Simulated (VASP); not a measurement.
# Gap of SmClO, level by level, part 5 of 11

Aim: the band gap of SmClO at many levels of theory on one cell, with the cost of each. The start is a cell from a database of measured crystal structures.

VASP 6.6.1, plane waves and PAW; the level of theory is named at each step.

Still holding for the runs below: DFT+U on an f shell has many metastable occupations, and no search among them was made.

So far. Step 3 (Magnetic order: antiferromagnetic within the cell): The energy lies +0.3 meV an atom from the first pattern. The run ends antiferromagnetic with a largest moment of 4.92 μB, and the mesh shows a gap of 2.28 eV. Step 4 (Magnetic order: antiferromagnetic, q = (0, 0, 1/2)): The energy lies +0.2 meV an atom from the first pattern. The run ends antiferromagnetic with a largest moment of 4.92 μB, and the mesh shows a gap of 2.29 eV.

The database entry behind the starting cell differs from later determinations by our own check (rounded inner coordinates), so it need not match the best structure at ambient conditions.

### Step 5. Magnetic order: antiferromagnetic, q = (1/2, 1/2, 1/2)

Level of this step: PBEsol, DFT+U (Sm f 6 eV), spin-polarised from an antiferromagnetic start; plane waves and PAW (Sm, Cl, O) (VASP).

Next, a pattern with opposite moments, which needs a doubled cell; q is given in the reciprocal vectors of the primitive cell.

INCAR

```
SYSTEM = SmClO
PREC = Accurate
ENCUT = 520
EDIFF = 1E-06
NELM = 150
ISMEAR = -1
SIGMA = 0.05
LREAL = .FALSE.
ALGO = Normal
GGA = PS
NBANDS = 77
ISPIN = 2
MAGMOM = 5 -5 5 -5 0 0 0 0 0 0 0 0
LDAU = .TRUE.
LDAUTYPE = 2
LDAUL = 3 -1 -1
LDAUU = 6 0 0
LDAUJ = 0 0 0
LDAUPRINT = 1
LASPH = .TRUE.
LMAXMIX = 6
AMIX = 0.2
BMIX = 1E-04
AMIX_MAG = 0.8
BMIX_MAG = 1E-04
LORBIT = 11
LWAVE = .FALSE.
LCHARG = .FALSE.
KPAR = 8
ISIF = 2
```

POSCAR

```
SmClO
1.0
    7.9640000000      0.0000000000      0.0000000000
    3.9820000000      3.9820000000      0.0000000000
    3.9820000000      0.0000000000      6.7210000000
Sm Cl O
4 4 4
Direct
    0.6650000000      0.5000000000      0.1700000000
    0.1650000000      0.5000000000      0.1700000000
    0.8350000000      0.0000000000      0.8300000000
    0.3350000000      0.0000000000      0.8300000000
    0.4350000000      0.5000000000      0.6300000000
    0.9350000000      0.5000000000      0.6300000000
    0.0650000000      0.0000000000      0.3700000000
    0.5650000000      0.0000000000      0.3700000000
    0.0000000000      0.0000000000      0.0000000000
    0.5000000000      0.0000000000      0.0000000000
    0.0000000000      0.5000000000      0.0000000000
    0.5000000000      0.5000000000      0.0000000000
```

KPOINTS

```
Automatic mesh
0
Gamma
6 6 6
0 0 0
```

Potentials, in the order of the species: Sm, Cl and O (PBE family, release 64).

Launch:

```bash
$ mpirun -np 8 vasp_std
```

What it wrote:

```text
[... set-up lines as in an earlier step ...]
 entering main loop
       N       E                     dE             d eps       ncg     rms          rms(c)
DAV:   1     0.193268531608E+04    0.19327E+04   -0.31180E+04 20643   0.608E+03
DAV:   2     0.697633656093E+03   -0.12351E+04   -0.11198E+04 22424   0.142E+03
DAV:   3     0.156200491056E+03   -0.54143E+03   -0.45864E+03 19807   0.420E+02
DAV:   4    -0.280964540730E+02   -0.18430E+03   -0.16587E+03 23576   0.241E+02
DAV:   5    -0.717152282316E+02   -0.43619E+02   -0.42090E+02 27823   0.137E+02    0.444E+02
DAV:   6    -0.813435816624E+02   -0.96284E+01   -0.85075E+01 28270   0.984E+01    0.383E+02
DAV:   7    -0.893493794311E+02   -0.80058E+01   -0.35581E+01 28336   0.122E+02    0.256E+02
DAV:   8    -0.937421817905E+02   -0.43928E+01   -0.24429E+01 28336   0.583E+01    0.231E+02
DAV:   9    -0.929355029286E+02    0.80668E+00   -0.10375E+01 28336   0.332E+01    0.132E+02
DAV:  10    -0.938418621632E+02   -0.90636E+00   -0.33408E+00 28336   0.217E+01    0.741E+01
DAV:  11    -0.948384677492E+02   -0.99661E+00   -0.83660E-01 28336   0.359E+01    0.783E+01
DAV:  12    -0.957976253399E+02   -0.95916E+00   -0.14712E+00 28008   0.584E+01    0.298E+01
DAV:  13    -0.967554817584E+02   -0.95786E+00   -0.29046E+00 28160   0.235E+01    0.771E+01
DAV:  14    -0.968487637914E+02   -0.93282E-01   -0.16508E+00 28336   0.936E+00    0.297E+01
DAV:  15    -0.969068270040E+02   -0.58063E-01   -0.55693E-01 28336   0.581E+00    0.174E+01
DAV:  16    -0.969100033469E+02   -0.31763E-02   -0.21704E-01 28336   0.954E+00    0.983E+00
DAV:  17    -0.969435133662E+02   -0.33510E-01   -0.14889E-01 28336   0.663E+00    0.181E+01
DAV:  18    -0.969549678546E+02   -0.11454E-01   -0.58003E-02 28336   0.250E+00    0.126E+01
DAV:  19    -0.969603598587E+02   -0.53920E-02   -0.18014E-02 28336   0.243E+00    0.593E+00
DAV:  20    -0.969623080614E+02   -0.19482E-02   -0.14501E-02 28336   0.221E+00    0.196E+00
DAV:  21    -0.969646946693E+02   -0.23866E-02   -0.10557E-02 28326   0.107E+00    0.121E+00
DAV:  22    -0.969661408021E+02   -0.14461E-02   -0.48471E-03 28336   0.105E+00    0.109E+00
DAV:  23    -0.969674412975E+02   -0.13005E-02   -0.71159E-03 28321   0.525E-01    0.124E+00
DAV:  24    -0.969677752092E+02   -0.33391E-03   -0.45868E-03 28248   0.315E-01    0.237E+00
DAV:  25    -0.969688694858E+02   -0.10943E-02   -0.40743E-04 25672   0.820E-01    0.200E+00
DAV:  26    -0.969707327362E+02   -0.18633E-02   -0.63153E-04 25784   0.172E+00    0.198E+00
DAV:  27    -0.969713836746E+02   -0.65094E-03   -0.73039E-04 28336   0.757E-01    0.147E+00
DAV:  28    -0.969718123865E+02   -0.42871E-03   -0.37231E-04 28320   0.518E-01    0.127E+00
DAV:  29    -0.969720172918E+02   -0.20491E-03   -0.44848E-04 28336   0.247E-01    0.118E+00
DAV:  30    -0.969719972764E+02    0.20015E-04   -0.55193E-04 28336   0.166E-01    0.161E+00
DAV:  31    -0.969721205298E+02   -0.12325E-03   -0.81366E-05 28336   0.193E-01    0.158E+00
DAV:  32    -0.969721004069E+02    0.20123E-04   -0.80903E-05 28336   0.722E-02    0.173E+00
DAV:  33    -0.969722417473E+02   -0.14134E-03   -0.28361E-05 23360   0.194E-01    0.181E+00
DAV:  34    -0.969729483623E+02   -0.70661E-03   -0.21352E-04 22528   0.126E+00    0.177E+00
DAV:  35    -0.969731745375E+02   -0.22618E-03   -0.19355E-04 26444   0.601E-01    0.157E+00
DAV:  36    -0.969733070728E+02   -0.13254E-03   -0.14549E-04 28182   0.357E-01    0.144E+00
DAV:  37    -0.969733355335E+02   -0.28461E-04   -0.15544E-04 28227   0.729E-02    0.145E+00
DAV:  38    -0.969733460002E+02   -0.10467E-04   -0.45597E-05 28272   0.447E-02    0.144E+00
DAV:  39    -0.969733507245E+02   -0.47243E-05   -0.21716E-05 25304   0.290E-02    0.147E+00
DAV:  40    -0.969733499231E+02    0.80140E-06   -0.97231E-06 20032   0.237E-02
   1 F= -.96973350E+02 E0= -.96973350E+02  d E =-.177063E-09  mag=    -0.0000
```

Wall time 11 min (8 MPI ranks of Intel Xeon 6975P-C (Granite Rapids), shared host); peak memory 10 GiB.

OUTCAR, selected parts (step 5):

```text
   k-points           NKPTS =     46   k-points in BZ     NKDIM =     46   number of bands    NBANDS=     77

   ENCUT  =  520.0 eV  38.22 Ry    6.18 a.u.  14.81 10.47 14.53*2*pi/ulx,y,z

   NELECT =     116.0000    total number of electrons

atom =   1  type =  1  l = 3

 onsite density matrix

spin component  1

  0.9933  0.0000  0.0011  0.0000 -0.0000  0.0000 -0.0000
  0.0000  0.9937 -0.0000 -0.0088  0.0000  0.0000 -0.0000
  0.0011 -0.0000  0.9931  0.0000 -0.0000  0.0000  0.0000
  0.0000 -0.0088  0.0000  0.0248  0.0000  0.0000  0.0000
 -0.0000  0.0000 -0.0000  0.0000  0.9931 -0.0000 -0.0011
  0.0000  0.0000  0.0000  0.0000 -0.0000  0.0378  0.0000
 -0.0000 -0.0000  0.0000  0.0000 -0.0011  0.0000  0.9933

spin component  2

  0.0088  0.0000  0.0013  0.0000  0.0000  0.0000  0.0000
  0.0000  0.0069 -0.0000 -0.0015 -0.0000  0.0000 -0.0000
  0.0013 -0.0000  0.0051 -0.0000  0.0000  0.0000 -0.0000
  0.0000 -0.0015 -0.0000  0.0118  0.0000 -0.0000 -0.0000
  0.0000 -0.0000  0.0000  0.0000  0.0051  0.0000 -0.0013
  0.0000  0.0000  0.0000 -0.0000  0.0000  0.0196 -0.0000
  0.0000 -0.0000 -0.0000 -0.0000 -0.0013 -0.0000  0.0088

 occupancies and eigenvectors

  o =  0.0047  v =  0.0000  0.0000  0.0000  0.0000  0.0000  0.0000  0.0000  0.2056  0.0000 -0.6766 -0.0000  0.6766  0.0000  0.2056      0.0000  0.0000  0.0000  0.0000  0.0000  0.0000  0.0000  0.0000  0.0000  0.0000  0.0000  0.0000  0.0000  0.0000
  o =  0.0047  v =  0.0000  0.0000  0.0000  0.0000  0.0000  0.0000  0.0000 -0.2132 -0.0000  0.6742 -0.0000  0.6742 -0.0000  0.2132      0.0000  0.0000  0.0000  0.0000  0.0000  0.0000  0.0000  0.0000  0.0000  0.0000  0.0000  0.0000  0.0000  0.0000
  o =  0.0065  v =  0.0000  0.0000  0.0000  0.0000  0.0000  0.0000  0.0000  0.0000 -0.9618 -0.0000 -0.2737 -0.0000 -0.0000 -0.0000      0.0000  0.0000  0.0000  0.0000  0.0000  0.0000  0.0000  0.0000  0.0000  0.0000  0.0000  0.0000  0.0000  0.0000
  o =  0.0091  v =  0.0000  0.0000  0.0000  0.0000  0.0000  0.0000  0.0000  0.6742  0.0000  0.2132  0.0000  0.2132 -0.0000 -0.6742      0.0000  0.0000  0.0000  0.0000  0.0000  0.0000  0.0000  0.0000  0.0000  0.0000  0.0000  0.0000  0.0000  0.0000
  o =  0.0092  v =  0.0000  0.0000  0.0000  0.0000  0.0000  0.0000  0.0000 -0.6766  0.0000 -0.2056  0.0000  0.2056  0.0000 -0.6766      0.0000  0.0000  0.0000  0.0000  0.0000  0.0000  0.0000  0.0000  0.0000  0.0000  0.0000  0.0000  0.0000  0.0000
  o =  0.0122  v =  0.0000  0.0000  0.0000  0.0000  0.0000  0.0000  0.0000 -0.0000  0.2737 -0.0000 -0.9618 -0.0000 -0.0000 -0.0000      0.0000  0.0000  0.0000  0.0000  0.0000  0.0000  0.0000  0.0000  0.0000  0.0000  0.0000  0.0000  0.0000  0.0000
  o =  0.0196  v =  0.0000  0.0000  0.0000  0.0000  0.0000  0.0000  0.0000  0.0000  0.0000 -0.0000 -0.0000  0.0000  1.0000  0.0000      0.0000  0.0000  0.0000  0.0000  0.0000  0.0000  0.0000  0.0000  0.0000  0.0000  0.0000  0.0000  0.0000  0.0000
  o =  0.0247  v = -0.0000  0.0090  0.0000  1.0000 -0.0000 -0.0000  0.0000  0.0000  0.0000  0.0000  0.0000  0.0000  0.0000  0.0000      0.0000  0.0000  0.0000  0.0000  0.0000  0.0000  0.0000  0.0000  0.0000  0.0000  0.0000  0.0000  0.0000  0.0000
  o =  0.0378  v =  0.0000 -0.0000 -0.0000 -0.0000  0.0000 -1.0000 -0.0000  0.0000  0.0000  0.0000  0.0000  0.0000  0.0000  0.0000      0.0000  0.0000  0.0000  0.0000  0.0000  0.0000  0.0000  0.0000  0.0000  0.0000  0.0000  0.0000  0.0000  0.0000
  o =  0.9921  v = -0.4922  0.0000  0.5077 -0.0000 -0.5077  0.0000 -0.4922  0.0000  0.0000  0.0000  0.0000  0.0000  0.0000  0.0000      0.0000  0.0000  0.0000  0.0000  0.0000  0.0000  0.0000  0.0000  0.0000  0.0000  0.0000  0.0000  0.0000  0.0000
  o =  0.9921  v =  0.4764 -0.0000 -0.5225  0.0000 -0.5225 -0.0000 -0.4764  0.0000  0.0000  0.0000  0.0000  0.0000  0.0000  0.0000      0.0000  0.0000  0.0000  0.0000  0.0000  0.0000  0.0000  0.0000  0.0000  0.0000  0.0000  0.0000  0.0000  0.0000
[...]
o =  0.9921  v =  0.0000  0.0000  0.0000  0.0000  0.0000  0.0000  0.0000  0.4764  0.0000 -0.5225 -0.0000 -0.5225  0.0000 -0.4764      0.0000  0.0000  0.0000  0.0000  0.0000  0.0000  0.0000  0.0000  0.0000  0.0000  0.0000  0.0000  0.0000  0.0000
  o =  0.9938  v =  0.0000  0.0000  0.0000  0.0000  0.0000  0.0000  0.0000 -0.0000 -1.0000 -0.0000  0.0090 -0.0000 -0.0000  0.0000      0.0000  0.0000  0.0000  0.0000  0.0000  0.0000  0.0000  0.0000  0.0000  0.0000  0.0000  0.0000  0.0000  0.0000
  o =  0.9944  v =  0.0000  0.0000  0.0000  0.0000  0.0000  0.0000  0.0000  0.5225 -0.0000  0.4764  0.0000  0.4764 -0.0000 -0.5225      0.0000  0.0000  0.0000  0.0000  0.0000  0.0000  0.0000  0.0000  0.0000  0.0000  0.0000  0.0000  0.0000  0.0000
  o =  0.9944  v =  0.0000  0.0000  0.0000  0.0000  0.0000  0.0000  0.0000  0.5077  0.0000  0.4922 -0.0000 -0.4922 -0.0000  0.5077      0.0000  0.0000  0.0000  0.0000  0.0000  0.0000  0.0000  0.0000  0.0000  0.0000  0.0000  0.0000  0.0000  0.0000

 E-fermi :   3.3481

 spin component 1
 k-point     1 :       0.0000    0.0000    0.0000
  band No.  band energies     occupation
    ...
     54       1.6702      1.00000
     55       1.7487      1.00000
     56       1.7498      1.00000
     57       2.2351      1.00000
     58       2.2374      1.00000
     59       4.5325      0.00000
     60       4.5470      0.00000
     61       4.8964      0.00000
     62       4.9465      0.00000
     63       6.9865      0.00000
    ...

 k-point     2 :       0.1667    0.0000    0.0000
  band No.  band energies     occupation
    ...
     54       1.5792      1.00000
     55       1.7445      1.00000
     56       1.8851      1.00000
     57       1.9731      1.00000
     58       2.2163      1.00000
     59       4.5381      0.00000
     60       4.5572      0.00000
     61       4.9095      0.00000
     62       4.9521      0.00000
     63       7.0630      0.00000
    ...

  Total       -1.3225841     -1.3225841     -0.6446128      0.0723215      0.0000000      0.0000000
  in kB       -9.9418560     -9.9418560     -4.8455504      0.5436401      0.0000000      0.0000000
  external PRESSURE =      -8.2430875 kB  Pullay stress =       0.0000000 kB

 POSITION                                       TOTAL-FORCE (eV/Angst)
 -----------------------------------------------------------------------------------
      7.96400      1.99100      1.14257        -0.000000      0.000000      0.439055
      3.98200      1.99100      1.14257        -0.000000      0.000000      0.439055
      9.95500      0.00000      5.57843         0.000000     -0.000000     -0.439055
      5.97300      0.00000      5.57843         0.000000     -0.000000     -0.439055
      7.96400      1.99100      4.23423         0.000000     -0.000000     -0.075726
     11.94600      1.99100      4.23423         0.000000     -0.000000     -0.075726
      1.99100      0.00000      2.48677        -0.000000      0.000000      0.075726
      5.97300      0.00000      2.48677        -0.000000      0.000000      0.075726
      0.00000      0.00000      0.00000         0.000000     -0.000000     -0.000000
      3.98200      0.00000      0.00000         0.000000     -0.000000     -0.000000
      1.99100      1.99100      0.00000        -0.000000     -0.000000     -0.000000
      5.97300      1.99100      0.00000        -0.000000     -0.000000     -0.000000
 -----------------------------------------------------------------------------------
    total drift:                                0.000000      0.000000     -0.000000

  FREE ENERGIE OF THE ION-ELECTRON SYSTEM (eV)
  ---------------------------------------------------
  free  energy   TOTEN  =       -96.9733499231 eV

  energy  without entropy=      -96.9733499229  energy(sigma->0) =      -96.97334992

 magnetization (x)
# of ion       s       p       d       f       tot
--------------------------------------------------
    1       -0.013  -0.078   0.054   4.958   4.921
    2        0.013   0.078  -0.054  -4.958  -4.921
    3       -0.013  -0.078   0.054   4.958   4.921
    4        0.013   0.078  -0.054  -4.958  -4.921
    5       -0.000  -0.005   0.000   0.000  -0.005
    6        0.000   0.005   0.000   0.000   0.005
    7       -0.000  -0.005   0.000   0.000  -0.005
    8        0.000   0.005   0.000   0.000   0.005
    9        0.000   0.000   0.000   0.000   0.000
   10        0.000   0.000   0.000   0.000   0.000
   11        0.000   0.000   0.000   0.000   0.000
   12        0.000   0.000   0.000   0.000   0.000
--------------------------------------------------
tot          0.000   0.000   0.000   0.000   0.000

[... 2 parts as in an earlier step ...]

[... 13 further parts left out ...]
```

Numbers from this step:

* electronic steps: 40
* irreducible k points: 46
* symmetry operations: 8
* free energy (TOTEN): -96.9733 eV
* Fermi energy: 3.348 eV
* pressure: -0.8243 GPa
* conduction bottom at k: 0, 0, 0
* gap on the k-mesh: 2.295 eV
* least direct gap on the k-mesh: 2.295 eV

Force by atom:

```csv
atom,x (eV/Å),y (eV/Å),z (eV/Å),size
Sm1,0.000,0.000,0.439,0.439
Sm2,0.000,0.000,0.439,0.439
Sm3,0.000,0.000,-0.439,0.439
Sm4,0.000,0.000,-0.439,0.439
Cl5,0.000,0.000,-0.076,0.076
Cl6,0.000,0.000,-0.076,0.076
Cl7,0.000,0.000,0.076,0.076
Cl8,0.000,0.000,0.076,0.076
O9,0.000,0.000,0.000,0.000
O10,0.000,0.000,0.000,0.000
O11,0.000,0.000,0.000,0.000
O12,0.000,0.000,0.000,0.000
```

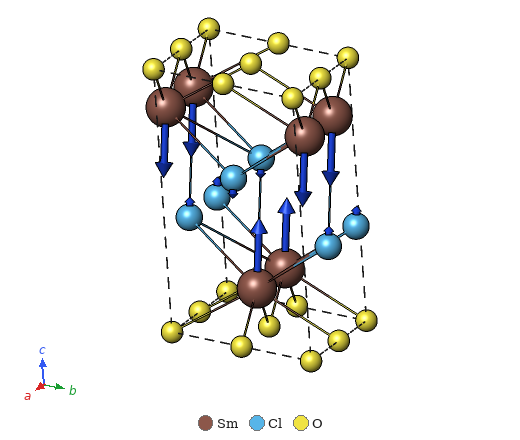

Force as arrows, the longest 0.439 eV/Å. Bonds to atoms that aren't drawn are left out. Some periodic images of atoms are drawn too.

The energy lies -0.1 meV an atom from the first pattern. The run ends antiferromagnetic with a largest moment of 4.92 μB, and the mesh shows a gap of 2.30 eV.

(Part 5 of 11 ends here.)

[Lines on the potential files, build, host, timing and source positions are cut from VASP's logs without a mark.]

[Logs are printed without paths, hosts, clocks, repeated set-up lines and the standing remarks that a program may print on its own settings, such as how far it seeks lower states.]

[Hosts, paths, dates, database ids (printed as entryN), source tags and the programs' standing remarks are cut or masked in the printed files.]

[A measured line is paired with the nearest computed mode of its activity, which favours agreement.]

[In band tables of VASP the shares of atoms and orbitals are scaled to a sum of 1 inside the atoms' spheres.]
